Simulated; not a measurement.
# Al₂O₃: what the fields show

```xyz
5
Lattice="2.9012 0.0000 0.0000 -1.4506 2.5125 0.0000 0.0000 0.0000 6.5642" Properties=species:S:1:pos:R:3 pbc="T T T"
Al    0.0000    0.0000    1.3614
Al    0.0000    0.0000    5.2028
O     0.0000    1.6750    1.9243
O     1.4506    0.8375    0.0000
O     0.0000    1.6750    4.6399
```

Space group P-6m2; a structure from a database of computed crystals, not necessarily the ambient phase; changed on purpose from its base cell (shift of Al1 along [0 0 1], its symmetry partners moved alike: +0.075 A in the relaxed cell; c/a of the conventional cell at fixed volume 2.2626); not relaxed (largest force 1.2 eV/Å); computed pressure about −4 GPa in this cell.

The calculation used an electronic-structure code, DFT LDA+D3(BJ), scalar-relativistic, plane waves, PAW.

The density is the valence pseudo-density of a PAW calculation; it isn't the true density close to the nuclei.

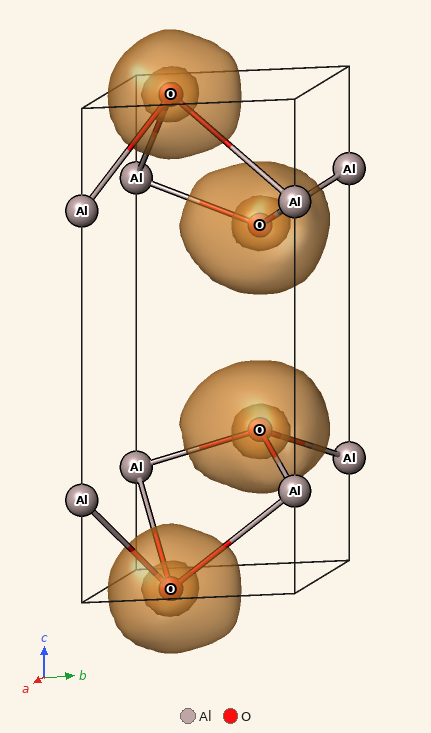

Figure 1. Isosurface of the electron localisation function at 0.7 (orange), seen slightly off an axis. Core shells and regions of very low density are left out. Sticks mark near contacts.

### Where are the electrons localised?

The surface consists of two regions on O in which the atom's valence shell and bonds are merged and one region wrapped around O (its valence shell), counted in one cell of 5 atoms. Any copies at cell faces, edges or corners count once. Profiles from the grid: Al–O (1.77 Å): the ELF peaks at about 0.85 in the valence shell of O, 0.7 Å from its nucleus, and is about 0.85 at the midpoint.

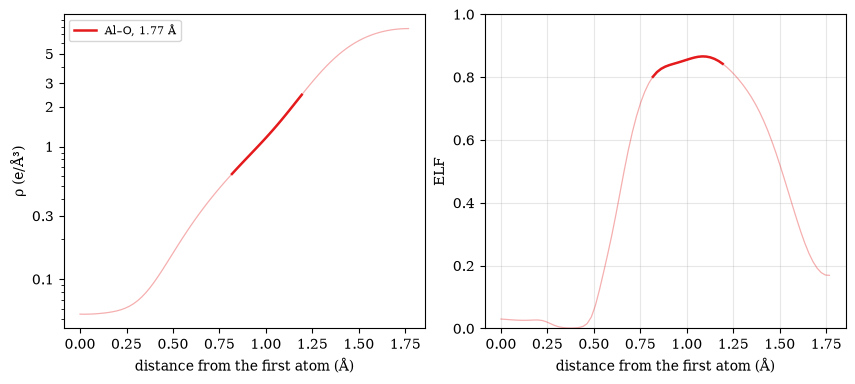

Figure 2. Valence charge density (pseudo) and ELF along straight lines between neighbouring atoms. Thin, pale parts lie inside the atomic spheres.

### What can be read from the curves?

Al–O (1.77 Å): ρ at the midpoint is about 0.78 e/Å³; the ELF peaks at about 0.85 in the valence shell of O, 0.7 Å from its nucleus, and is about 0.85 at the midpoint.

### Does the calculation give a band gap?

It is gapped, with a Kohn–Sham gap of 4.1 eV on the k-point mesh, an upper bound to the gap of this method.

Timing: the LDA+D3(BJ) single point behind this (5 atoms in its input) needed 4.8 s of wall time on one thread of Intel Xeon Platinum 8259CL (Skylake/Cascade Lake), with a peak memory of 0.39 GiB. Command: `dft run input.yaml --threads 1 --pin off --max-ram 2048MiB --backend cpu --events-out ev --progress --plain --runs-dir out`. The host was shared, so the time is rough. The program was a development build.
